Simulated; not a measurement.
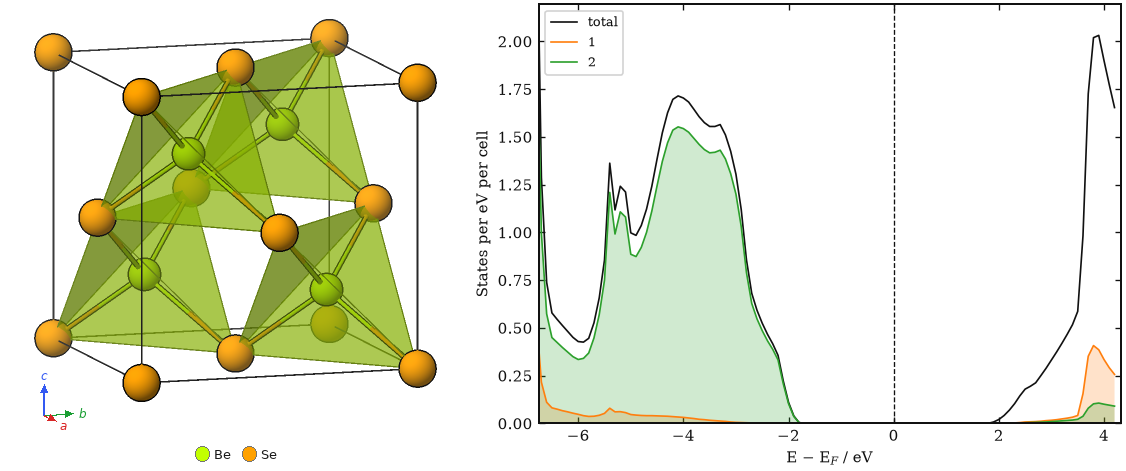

Density of states, beside the structure. Energies are counted from the Fermi level. The partial curves are projected on Löwdin-orthogonalised atomic shells; they sum to less than the total at higher energies, where shells without a projector contribute.

System: BeSe, space group F-43m (No. 216), 2 atoms in the cell.

DFT HSE06, scalar-relativistic, plane waves, PAW, no spin polarisation, 6×6×6 k mesh, 420 eV cutoff, Gaussian smearing of 0.02 eV.

Assign each number in the legend. The candidates: Be 2s, Se 4p.

Answer. 1 is Be 2s; 2 is Se 4p.

Is there a gap at the Fermi level, and how wide?

Answer. There is a gap; over the k points computed it is 3.51 eV.

The HSE06 single point behind this (2 atoms in its input) took 94 s of wall time on one thread of Intel Xeon 6975P-C (Granite Rapids), with a peak memory of 1.1 GiB. The host was shared, so the time is rough. The program was a development build.
